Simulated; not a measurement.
## Geometry relaxation of CrRuB2N (part 1 of 2)

System: CrRuB2N (P4/mmm, 5 atoms in the cell).
Method: DFT PBE, scalar-relativistic, plane waves, PAW, spin-polarised.

The structure was made by a generator, so it may or may not be a known phase. Figures and captions count atoms from 1; the log counts them from 0 in places.

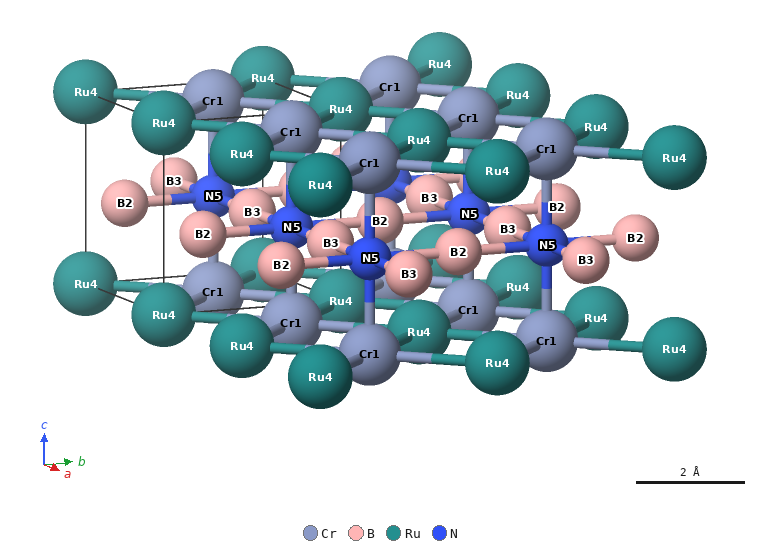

Fig. 1: The starting structure (ball-and-stick view of the cell of the calculation, repeated 3 × 2 × 1, seen slightly off an axis; atoms are numbered from 1 in the order of the input).

Input:
```yaml
crystal:
  lattice:
    - [3.58627742, 0.0, 0.0]
    - [0.0, 3.58627742, 0.0]
    - [0.0, 0.0, 3.60798606]
  atoms:
    - { symbol: Cr, position: [0.5, 0.5, 0.0], spin: 1.23 }
    - { symbol: B, position: [0.5, 0.0, 0.5] }
    - { symbol: B, position: [0.0, 0.5, 0.5] }
    - { symbol: Ru, position: [0.0, 0.0, 0.0], spin: 0.21 }
    - { symbol: "N", position: [0.5, 0.5, 0.5] }
basis:
  ecutwfc: 420
kpoints:
  mp_grid: { grid: [10, 10, 10] }
hamiltonian:
  xc: pbe
scf:
  occupations: { method: gaussian, width: 0.1 }
output:
  forces: true
  stress: true
  eigenvalues: true
  populations: true
  write_density: true
  write_potential: true
  elf: true
  volumetric_format: npy
magnetization:
  spin_polarized: true
relax:
  adjacent_minimum: "off"
  f_tol: 0.01
  max_steps: 80
  cell: { stress_tol: 0.05 }
```

Command:
```bash
dft run input.yaml --threads 1 --pin off --max-ram 2560MiB --backend cpu --events-out ev --progress --plain --runs-dir out
```

The program's output:
```
Engine: dft, aarch64-unknown-linux-gnu
Pseudopotentials: kind: paw
Pseudopotential: Cr, paw, valence charge 14, recommended cutoff 420 eV (normal), Cr.paw
Pseudopotential: B, paw, valence charge 3, recommended cutoff 420 eV (normal), B.paw
Pseudopotential: Ru, paw, valence charge 16, recommended cutoff 420 eV (normal), Ru.paw
Pseudopotential: N, paw, valence charge 5, recommended cutoff 420 eV (normal), N.paw
Functional definition: PBE
  parameter kappa = 0.804
  parameter beta = 0.06672455060314922
  exchange = pbe_x(kappa = kappa, mu = beta*pi^2/3)
  correlation = pbe_c(beta = beta)
Crystal: 5 atoms, lattice volume = 46.404 Å³
Basis set: ecut = 420 eV, 913 PW (Γ), exchange–correlation on 48×48×50 points (8 copies of the dense FFT grid, shifted against one another)
Bands: 27, of which v1, the nominal top of the filled ones, is band 21 counted from 1 (20 counted from 0)
Symmetry: 16 space group operations
Space group: P4/mmm (ITA 123), of the structure as read, at distance tolerance 3.6e-5 Å
Magnetic group: BNS 123.339 (UNI 999), of the structure as read, at distance tolerance 3.6e-5 Å
k-points: 126 of 1000
Non-local potential: Cr, projectors of the file, l = 0: 3, l = 1: 2, l = 2: 3, l = 3: 1
Non-local potential: B, projectors of the file, l = 0: 2, l = 1: 2, l = 2: 1
Non-local potential: Ru, projectors of the file, l = 0: 3, l = 1: 2, l = 2: 2, l = 3: 1
Non-local potential: N, projectors of the file, l = 0: 2, l = 1: 2, l = 2: 1
PAW form: soft (Blöchl's): semilocal exchange-correlation on the pseudo side does not see the compensation charge
PAW one-centre angular grid: Cr, 590 points (default); XC on 64 Gauss nodes
PAW one-centre angular grid: B, 110 points (default); XC on 64 Gauss nodes
PAW one-centre angular grid: Ru, 590 points (default); XC on 64 Gauss nodes
PAW one-centre angular grid: N, 110 points (default); XC on 64 Gauss nodes
Initial density: superposition of atomic densities (chi_scale 0.1, normalization cell, long waves kept (reshape's long-wave potential 0.01 eV rms))
Starting moments: Σ|m| = 1.44 μB on 2 of 5 sites
Initial wavefunctions: pseudopotential atomic-orbital guess
Functional: x = pbe(κ = 0.804, μ = 0.2195149727645171), c = pbe(β = 0.06672455060314922)
SCF iter   1: F=—  HF=-9949.547970 eV  |F-HF|=—  |Δ(HF+E_count)|=         —  Δρ=5.05e-2 (↑4.96e-2 ↓5.05e-2)  dr2=4.53e0  dr2_m=3.01e-2  M=1.152 μB ∫|m|=1.253 μB  β_m=0.30  ethr=3.10e-3  ⟨swp⟩=4.7  Hψ=24002  notcnv=0
Mixer restart at iter 1: flushing history
preconditioner: auto → Kerker (q_TF=auto, 2.673 Å⁻¹)  [metal: Δε(μ)=0.004 eV  Ē_g=7.946 eV  σ=0.100 eV  W_gap=0.02  n_scr=18 (ndim 8)  ℏωp=27.3 eV  f_vac=0.000  D(μ)=3.70/eV (n_scr^D=32)]
spin=Collinear: Kerker preconditioning applied to the charge; magnetization (m = ρ↑ − ρ↓) channel mixes plain (no charge-response kernel on spin).
SCF iter   2: F=—  HF=-9947.914479 eV  |F-HF|=—  |Δ(HF+E_count)|=    1.63e0  Δρ=2.75e-2 (↑2.45e-2 ↓2.75e-2)  dr2=9.83e-1  dr2_m=2.15e-2  M=1.172 μB ∫|m|=1.305 μB  β_m=0.42  ethr=3.10e-3  ⟨swp⟩=2.2  Hψ=12291  notcnv=0  defer=340
SCF iter   3: F=—  HF=-9947.465836 eV  |F-HF|=—  |Δ(HF+E_count)|=   4.49e-1  Δρ=1.16e-2 (↑1.16e-2 ↓1.15e-2)  dr2=1.78e-1  dr2_m=9.09e-3  M=1.186 μB ∫|m|=1.356 μB  β_m=0.65  ethr=2.40e-3  ⟨swp⟩=2.0  Hψ=9849  notcnv=0  defer=342
SCF iter   4: F=—  HF=-9947.534041 eV  |F-HF|=—  |Δ(HF+E_count)|=         —  Δρ=1.22e-2 (↑1.22e-2 ↓6.55e-3)  dr2=6.49e-2  dr2_m=3.06e-2  M=1.319 μB ∫|m|=1.539 μB  β_m=0.65  ethr=4.34e-4  ⟨swp⟩=2.0  Hψ=9982  notcnv=0  defer=336
Mixer restart at iter 4: flushing history
SCF iter   5: F=—  HF=-9947.529048 eV  |F-HF|=—  |Δ(HF+E_count)|=   4.99e-3  Δρ=5.22e-3 (↑2.54e-3 ↓5.22e-3)  dr2=1.41e-2  dr2_m=4.22e-3  M=1.313 μB ∫|m|=1.557 μB  β_m=0.75  ethr=1.58e-4  ⟨swp⟩=2.2  Hψ=11407  notcnv=0  defer=336
SCF iter   6: F=—  HF=-9947.527745 eV  |F-HF|=—  |Δ(HF+E_count)|=   1.30e-3  Δρ=5.75e-3 (↑5.75e-3 ↓2.42e-3)  dr2=9.00e-3  dr2_m=6.48e-3  M=1.364 μB ∫|m|=1.627 μB  β_m=0.86  ethr=3.44e-5  ⟨swp⟩=2.0  Hψ=12886  notcnv=0  defer=336
SCF iter   7: F=—  HF=-9947.525652 eV  |F-HF|=—  |Δ(HF+E_count)|=   2.09e-3  Δρ=7.86e-4 (↑5.12e-4 ↓7.86e-4)  dr2=1.16e-3  dr2_m=2.25e-5  M=1.375 μB ∫|m|=1.663 μB  β_m=0.93  ethr=2.20e-5  ⟨swp⟩=2.2  Hψ=12096  notcnv=0  defer=329
SCF iter   8: F=—  HF=-9947.525596 eV  |F-HF|=—  |Δ(HF+E_count)|=   5.64e-5  Δρ=6.15e-4 (↑6.15e-4 ↓4.12e-4)  dr2=4.05e-4  dr2_m=3.13e-5  M=1.380 μB ∫|m|=1.670 μB  β_m=0.82  ethr=2.82e-6  ⟨swp⟩=2.0  Hψ=10376  notcnv=0  defer=325
SCF iter   9: F=—  HF=-9947.525610 eV  |F-HF|=—  |Δ(HF+E_count)|=   1.35e-5  Δρ=4.47e-4 (↑4.47e-4 ↓1.18e-4)  dr2=9.07e-5  dr2_m=2.62e-5  M=1.383 μB ∫|m|=1.674 μB  β_m=0.91  ethr=9.88e-7  ⟨swp⟩=2.0  Hψ=9172  notcnv=0  defer=320
SCF iter  10: F=—  HF=-9947.525618 eV  |F-HF|=—  |Δ(HF+E_count)|=   8.25e-6  Δρ=2.16e-4 (↑2.16e-4 ↓5.96e-5)  dr2=3.04e-5  dr2_m=3.94e-6  M=1.384 μB ∫|m|=1.677 μB  β_m=0.95  ethr=2.21e-7  ⟨swp⟩=2.0  Hψ=8676  notcnv=0  defer=320
SCF iter  11: F=—  HF=-9947.525618 eV  |F-HF|=—  |Δ(HF+E_count)|=   2.38e-7  Δρ=5.92e-5 (↑5.92e-5 ↓2.00e-5)  dr2=1.91e-6  dr2_m=5.00e-7  M=1.384 μB ∫|m|=1.677 μB  β_m=0.95  ethr=7.42e-8  ⟨swp⟩=2.1  Hψ=9112  notcnv=0  defer=320
SCF iter  12: F=—  HF=-9947.525617 eV  |F-HF|=—  |Δ(HF+E_count)|=   1.44e-7  Δρ=2.06e-5 (↑2.06e-5 ↓8.00e-6)  dr2=3.63e-7  dr2_m=2.37e-8  M=1.384 μB ∫|m|=1.677 μB  β_m=0.98  ethr=4.67e-9  ⟨swp⟩=2.2  Hψ=10784  notcnv=0  defer=320
SCF iter  13: F=—  HF=-9947.525618 eV  |F-HF|=—  |Δ(HF+E_count)|=   2.84e-8  Δρ=6.16e-6 (↑6.16e-6 ↓2.33e-6)  dr2=3.45e-8  dr2_m=2.31e-9  M=1.384 μB ∫|m|=1.677 μB  β_m=0.99  ethr=8.85e-10  ⟨swp⟩=2.1  Hψ=8617  notcnv=0  defer=320
SCF iter  14: F=-9947.525618 eV  HF=-9947.525618 eV  |F-HF|=2.08e-9  |Δ(HF+E_count)|=   1.17e-9  Δρ=1.01e-6 (↑1.01e-6 ↓7.56e-7)  dr2=2.27e-9  dr2_m=1.49e-11  M=1.384 μB ∫|m|=1.677 μB  ethr=8.42e-11  ⟨swp⟩=9.0  Hψ=38991  notcnv=0
SCF 1 converged in 14 iterations: F = -9947.525618 eV  dr2 = 2.27e-9
  greatest PAW one-centre occupation: 1.000 electrons in one spin orbital (limit 2), on the Cr atom at site 0 (counted from 0), in its partial waves of l = 0
relax step   1: F+E_penalty+E_count = -9947.52561751 eV  Δ(F+E_penalty+E_count) = +0.000e0 eV  max|allowed force component| = 3.143e-28 eV/Å  Δτ_max = 0.0000 Å  P = +0.367 GPa  Ω = 46.404 Å³  (14 SCF iters, dr2 threshold 1.00e-7 eV, accepted)
Crystal: 5 atoms, lattice volume = 46.608 Å³
Basis set: ecut = 420 eV, 923 PW (Γ), exchange–correlation on 48×48×50 points (8 copies of the dense FFT grid, shifted against one another)
Initial density: handed on by an earlier stage of this run
Starting moments: Σ|m| = 1.44 μB on 2 of 5 sites; this step starts from the density that it was given
Initial wavefunctions: those handed on with the density
iter 1 solved again at ethr=3.42e-6 eV; its pass at ethr=3.10e-3 eV (dr2=1.40e-3 eV) is discarded
SCF iter   1: F=—  HF=-9947.542739 eV  |F-HF|=—  |Δ(HF+E_count)|=         —  Δρ=2.54e-3 (↑2.54e-3 ↓1.60e-3)  dr2=1.39e-3  dr2_m=1.47e-3  M=1.340 μB ∫|m|=1.642 μB  β_m=0.65  ethr=3.42e-6  ⟨swp⟩=1.6  Hψ=35246  notcnv=0
preconditioner: auto → none  [metal: Δε(μ)=0.002 eV  Ē_g=7.574 eV  σ=0.100 eV  W_gap=0.01  n_scr=6 (ndim 8)  ℏωp=27.2 eV  f_vac=0.000  D(μ)=2.85/eV (n_scr^D=26)]
SCF iter   2: F=—  HF=-9947.542363 eV  |F-HF|=—  |Δ(HF+E_count)|=   3.76e-4  Δρ=1.16e-3 (↑4.94e-4 ↓1.16e-3)  dr2=8.89e-4  dr2_m=1.21e-4  M=1.341 μB ∫|m|=1.644 μB  β_m=0.47  ethr=3.40e-6  ⟨swp⟩=2.0  Hψ=11938  notcnv=0
SCF iter   3: F=—  HF=-9947.542659 eV  |F-HF|=—  |Δ(HF+E_count)|=   2.96e-4  Δρ=1.18e-3 (↑1.18e-3 ↓7.54e-4)  dr2=1.12e-4  dr2_m=3.84e-4  M=1.331 μB ∫|m|=1.632 μB  β_m=0.52  ethr=2.17e-6  ⟨swp⟩=2.0  Hψ=11919  notcnv=0
SCF iter   4: F=—  HF=-9947.542741 eV  |F-HF|=—  |Δ(HF+E_count)|=   8.19e-5  Δρ=3.04e-4 (↑2.63e-4 ↓3.04e-4)  dr2=1.51e-5  dr2_m=2.76e-5  M=1.324 μB ∫|m|=1.624 μB  β_m=0.72  ethr=2.72e-7  ⟨swp⟩=2.0  Hψ=11706  notcnv=0
SCF iter   5: F=—  HF=-9947.542783 eV  |F-HF|=—  |Δ(HF+E_count)|=   4.22e-5  Δρ=1.16e-4 (↑1.11e-4 ↓1.16e-4)  dr2=6.60e-6  dr2_m=3.97e-6  M=1.321 μB ∫|m|=1.619 μB  β_m=0.70  ethr=3.68e-8  ⟨swp⟩=2.0  Hψ=11612  notcnv=0
SCF iter   6: F=—  HF=-9947.542787 eV  |F-HF|=—  |Δ(HF+E_count)|=   4.04e-6  Δρ=5.73e-5 (↑5.73e-5 ↓4.27e-5)  dr2=4.15e-6  dr2_m=2.10e-7  M=1.320 μB ∫|m|=1.618 μB  β_m=0.59  ethr=1.61e-8  ⟨swp⟩=2.0  Hψ=10833  notcnv=0
SCF iter   7: F=—  HF=-9947.542787 eV  |F-HF|=—  |Δ(HF+E_count)|=   3.47e-7  Δρ=2.24e-5 (↑1.58e-5 ↓2.24e-5)  dr2=2.73e-7  dr2_m=9.22e-8  M=1.320 μB ∫|m|=1.617 μB  β_m=0.67  ethr=1.01e-8  ⟨swp⟩=2.0  Hψ=9677  notcnv=0
SCF iter   8: F=—  HF=-9947.542787 eV  |F-HF|=—  |Δ(HF+E_count)|=   4.84e-7  Δρ=1.29e-5 (↑1.20e-5 ↓1.29e-5)  dr2=3.49e-7  dr2_m=1.51e-8  M=1.320 μB ∫|m|=1.617 μB  β_m=0.53  ethr=6.65e-10  ⟨swp⟩=2.0  Hψ=11151  notcnv=0
SCF iter   9: F=—  HF=-9947.542787 eV  |F-HF|=—  |Δ(HF+E_count)|=   3.72e-8  Δρ=4.46e-6 (↑4.46e-6 ↓3.91e-6)  dr2=1.33e-8  dr2_m=4.96e-9  M=1.320 μB ∫|m|=1.617 μB  β_m=0.76  ethr=6.65e-10  ⟨swp⟩=2.1  Hψ=9393  notcnv=0
SCF iter  10: F=—  HF=-9947.542787 eV  |F-HF|=—  |Δ(HF+E_count)|=   4.66e-8  Δρ=2.65e-6 (↑2.65e-6 ↓1.45e-6)  dr2=6.52e-9  dr2_m=7.31e-10  M=1.320 μB ∫|m|=1.617 μB  β_m=0.88  ethr=3.26e-11  ⟨swp⟩=2.0  Hψ=10850  notcnv=0
SCF iter  11: F=-9947.542787 eV  HF=-9947.542787 eV  |F-HF|=2.91e-8  |Δ(HF+E_count)|=   1.74e-8  Δρ=4.50e-6 (↑4.50e-6 ↓2.83e-6)  dr2=2.99e-8  dr2_m=4.57e-10  M=1.320 μB ∫|m|=1.617 μB  ethr=1.59e-11  ⟨swp⟩=5.0  Hψ=36897  notcnv=0
the search or the solves at the SCF's close seem to have found levels that the self-consistency loop had missed (the run counts 2). By its estimate they hold under 1e-12 electrons; where the run keeps them, the occupations were computed again with them
SCF 2 converged in 11 iterations: F = -9947.542787 eV  dr2 = 2.99e-8
[... from here on the iterations of each SCF are left out, up to the last one ...]
relax step   2: F+E_penalty+E_count = -9947.54278713 eV  Δ(F+E_penalty+E_count) = -1.717e-2 eV  max|allowed force component| = 3.566e-29 eV/Å  Δτ_max = 0.0000 Å  P = -0.300 GPa  Ω = 46.608 Å³  energy of the carried Pulay correction = -3.583e-4 eV  (11 SCF iters, dr2 threshold 5.00e-7 eV, accepted)
Crystal: 5 atoms, lattice volume = 46.158 Å³
Basis set: ecut = 420 eV, 907 PW (Γ), exchange–correlation on 48×48×50 points (8 copies of the dense FFT grid, shifted against one another)
preconditioner: auto → Kerker (q_TF=auto, 2.675 Å⁻¹)  [metal: Δε(μ)=0.004 eV  Ē_g=7.743 eV  σ=0.100 eV  W_gap=0.02  n_scr=18 (ndim 8)  ℏωp=27.3 eV  f_vac=0.000  D(μ)=2.98/eV (n_scr^D=26)]
spin=Collinear: Kerker preconditioning applied to the charge; magnetization (m = ρ↑ − ρ↓) channel mixes plain (no charge-response kernel on spin).
SCF 3 converged in 10 iterations: F = -9947.530511 eV  dr2 = 4.50e-8
relax step   3: F+E_penalty+E_count = -9947.53051124 eV  Δ(F+E_penalty+E_count) = +1.228e-2 eV  max|allowed force component| = 2.990e-29 eV/Å  Δτ_max = 0.0000 Å  P = +5.635 GPa  Ω = 46.158 Å³  energy of the carried Pulay correction = +8.545e-4 eV  (10 SCF iters, dr2 threshold 5.00e-7 eV, rejected (line search))
Crystal: 5 atoms, lattice volume = 46.958 Å³
Basis set: ecut = 420 eV, 939 PW (Γ), exchange–correlation on 48×48×50 points (8 copies of the dense FFT grid, shifted against one another)
preconditioner: auto → Kerker (q_TF=auto, 2.667 Å⁻¹)  [metal: Δε(μ)=0.001 eV  Ē_g=7.496 eV  σ=0.100 eV  W_gap=0.01  n_scr=18 (ndim 8)  ℏωp=27.1 eV  f_vac=0.000  D(μ)=2.84/eV (n_scr^D=26)]
spin=Collinear: Kerker preconditioning applied to the charge; magnetization (m = ρ↑ − ρ↓) channel mixes plain (no charge-response kernel on spin).
the search or the solves at the SCF's close seem to have found levels that the self-consistency loop had missed (the run counts 1). By its estimate they hold under 1e-12 electrons; where the run keeps them, the occupations were computed again with them
SCF 4 converged in 14 iterations: F = -9947.563876 eV  dr2 = 3.13e-11
relax step   4: F+E_penalty+E_count = -9947.56387557 eV  Δ(F+E_penalty+E_count) = -2.109e-2 eV  max|allowed force component| = 5.838e-30 eV/Å  Δτ_max = 0.0000 Å  P = -0.732 GPa  Ω = 46.958 Å³  energy of the carried Pulay correction = -9.287e-4 eV  (14 SCF iters, accepted)
Crystal: 5 atoms, lattice volume = 46.871 Å³
preconditioner: auto → none  [metal: Δε(μ)=0.002 eV  Ē_g=7.560 eV  σ=0.100 eV  W_gap=0.01  n_scr=6 (ndim 8)  ℏωp=27.1 eV  f_vac=0.000  D(μ)=2.93/eV (n_scr^D=26)]
SCF 5 converged in 10 iterations: F = -9947.564807 eV  dr2 = 8.65e-8
relax step   5: F+E_penalty+E_count = -9947.56480680 eV  Δ(F+E_penalty+E_count) = -9.312e-4 eV  max|allowed force component| = 4.291e-29 eV/Å  Δτ_max = 0.0000 Å  P = -0.052 GPa  Ω = 46.871 Å³  energy of the carried Pulay correction = -7.331e-4 eV  (10 SCF iters, dr2 threshold 5.00e-7 eV, accepted)
Crystal: 5 atoms, lattice volume = 46.862 Å³
preconditioner: auto → none  [metal: Δε(μ)=0.002 eV  Ē_g=7.556 eV  σ=0.100 eV  W_gap=0.01  n_scr=6 (ndim 8)  ℏωp=27.1 eV  f_vac=0.000  D(μ)=2.92/eV (n_scr^D=26)]
SCF 6 converged in 10 iterations: F = -9947.564828 eV  dr2 = 3.10e-9
relax step   6: F+E_penalty+E_count = -9947.56482771 eV  Δ(F+E_penalty+E_count) = -2.091e-5 eV  max|allowed force component| = 1.010e-29 eV/Å  Δτ_max = 0.0000 Å  P = -0.001 GPa  Ω = 46.862 Å³  energy of the carried Pulay correction = -7.140e-4 eV  (10 SCF iters, dr2 threshold 1.59e-8 eV, accepted)
Basis set: ecut = 420 eV, 939 PW (Γ), exchange–correlation on 50×50×48 points (8 copies of the dense FFT grid, shifted against one another)
Initial wavefunctions: pseudopotential atomic-orbital guess (no wavefunctions were taken with the density)
SCF 7 converged in 9 iterations: F = -9947.566107 eV  dr2 = 4.73e-11
relax step   7: F+E_penalty+E_count = -9947.56610693 eV  Δ(F+E_penalty+E_count) = -1.279e-3 eV  max|allowed force component| = 2.864e-29 eV/Å  Δτ_max = 0.0000 Å  P = +0.018 GPa  Ω = 46.862 Å³  stress off target by 7.41e-2 GPa  SCF on the basis re-selected at this cell (its energy is not comparable with the rows above)  (9 SCF iters)
basis re-selected at this cell: Δ(F+E_penalty+E_count) = -1.279e-3 eV, ΔP = +0.018 GPa vs the last step (what re-selecting the basis moved, of the pressure what is left beyond the Pulay correction that the steps carried, after the strain that the cell walked since its last selection, with what the two solves' SCF thresholds leave and, on support functions, any second-order correction that the steps lacked; it is no measure of the basis error at this ecutwfc). The dense FFT grid was sized anew with the basis: this SCF ran on 25×25×24 points, the steps before it on 24×24×25, so part of this shift can come from that change (see relax.cell in the input reference). This SCF's stress stands 7.41e-2 GPa from its target on what of the cell is left free (relax.cell.stress_tol is 5.00e-2 GPa) and its largest allowed force component is 2.86e-29 eV/Å (relax.f_tol is 1.00e-2 eV/Å): not within both, so this SCF does not close the relaxation
preconditioner: auto → none  [metal: Δε(μ)=0.002 eV  Ē_g=7.556 eV  σ=0.100 eV  W_gap=0.01  n_scr=6 (ndim 8)  ℏωp=27.1 eV  f_vac=0.000  D(μ)=2.93/eV (n_scr^D=26)]
SCF 8 converged in 7 iterations: F = -9947.566098 eV  dr2 = 7.30e-9
relax step   8: F+E_penalty+E_count = -9947.56609767 eV  Δ(F+E_penalty+E_count) = +9.263e-6 eV  max|allowed force component| = 4.725e-29 eV/Å  Δτ_max = 0.0000 Å  P = +0.003 GPa  Ω = 46.871 Å³  energy of the carried Pulay correction = -1.609e-5 eV  (7 SCF iters, dr2 threshold 1.37e-8 eV, accepted)
iter 1 solved again at ethr=2.26e-8 eV; its pass at ethr=3.10e-3 eV (dr2=9.29e-6 eV) is discarded
SCF iter   1: F=—  HF=-9947.566131 eV  |F-HF|=—  |Δ(HF+E_count)|=         —  Δρ=1.61e-6 (↑1.61e-6 ↓1.61e-6)  dr2=2.69e-9  dr2_m=1.92e-10  M=1.203 μB ∫|m|=1.503 μB  β_m=0.65  ethr=2.26e-8  ⟨swp⟩=3.3  Hψ=44955  notcnv=0
preconditioner: auto → none  [metal: Δε(μ)=0.002 eV  Ē_g=7.555 eV  σ=0.100 eV  W_gap=0.01  n_scr=6 (ndim 8)  ℏωp=27.1 eV  f_vac=0.000  D(μ)=2.93/eV (n_scr^D=26)]
SCF iter   2: F=—  HF=-9947.566129 eV  |F-HF|=—  |Δ(HF+E_count)|=   2.27e-6  Δρ=1.50e-6 (↑1.50e-6 ↓1.31e-6)  dr2=2.45e-9  dr2_m=3.63e-10  M=1.203 μB ∫|m|=1.503 μB  β_m=0.35  ethr=6.57e-12  ⟨swp⟩=2.9  Hψ=13408  notcnv=0
SCF iter   3: F=—  HF=-9947.566129 eV  |F-HF|=—  |Δ(HF+E_count)|=  5.62e-10  Δρ=8.96e-7 (↑8.39e-7 ↓8.96e-7)  dr2=6.37e-11  dr2_m=2.21e-10  M=1.203 μB ∫|m|=1.503 μB  β_m=0.68  ethr=5.98e-12  ⟨swp⟩=2.0  Hψ=9852  notcnv=0
SCF iter   4: F=—  HF=-9947.566129 eV  |F-HF|=—  |Δ(HF+E_count)|=  2.51e-10  Δρ=2.90e-7 (↑2.90e-7 ↓2.53e-7)  dr2=8.63e-11  dr2_m=1.61e-11  M=1.203 μB ∫|m|=1.503 μB  β_m=0.68  ethr=1.00e-12  ⟨swp⟩=2.0  Hψ=9279  notcnv=0
SCF iter   5: F=—  HF=-9947.566129 eV  |F-HF|=—  |Δ(HF+E_count)|=  1.09e-11  Δρ=2.45e-7 (↑2.45e-7 ↓1.92e-7)  dr2=8.99e-11  dr2_m=2.57e-12  M=1.203 μB ∫|m|=1.503 μB  β_m=0.54  ethr=1.00e-12  ⟨swp⟩=2.0  Hψ=9549  notcnv=0
SCF iter   6: F=—  HF=-9947.566129 eV  |F-HF|=—  |Δ(HF+E_count)|=  1.27e-11  Δρ=6.54e-8 (↑6.54e-8 ↓6.37e-8)  dr2=1.36e-12  dr2_m=6.07e-13  M=1.203 μB ∫|m|=1.503 μB  β_m=0.63  ethr=1.00e-12  ⟨swp⟩=1.2  Hψ=6862  notcnv=0
SCF iter   7: F=-9947.566129 eV  HF=-9947.566129 eV  |F-HF|=3.64e-12  |Δ(HF+E_count)|=  1.82e-12  Δρ=4.78e-8 (↑4.78e-8 ↓4.60e-8)  dr2=6.73e-12  dr2_m=1.26e-13  M=1.203 μB ∫|m|=1.503 μB  ethr=1.00e-12  ⟨swp⟩=3.2  Hψ=24977  notcnv=0
SCF 9 converged in 7 iterations: F = -9947.566129 eV  dr2 = 6.73e-12
relax step   9: F+E_penalty+E_count = -9947.56612856 eV  Δ(F+E_penalty+E_count) = -3.089e-5 eV  max|allowed force component| = 4.709e-29 eV/Å  Δτ_max = 0.0000 Å  P = +0.003 GPa  Ω = 46.871 Å³  stress off target by 3.97e-3 GPa  SCF on the basis re-selected at this cell (its energy is not comparable with the rows above)  (7 SCF iters)
```

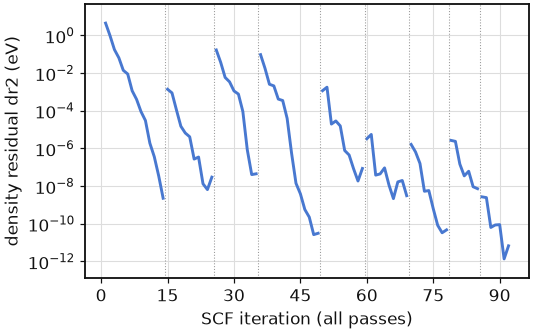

Fig. 2: Convergence of the self-consistent field: density residual dr2 against the SCF iteration. The dotted lines part the SCF passes of the relaxation: geometry steps, rejected trials and re-solves on a re-selected basis. The 9 passes take 7 to 14 iterations each, 92 in all.

The PBE cell relaxation behind this (5 atoms in its input) took 7 min on one thread of Arm Neoverse N1, with a peak memory of 0.54 GiB. The host was shared, so the time is rough. The program was a development build.
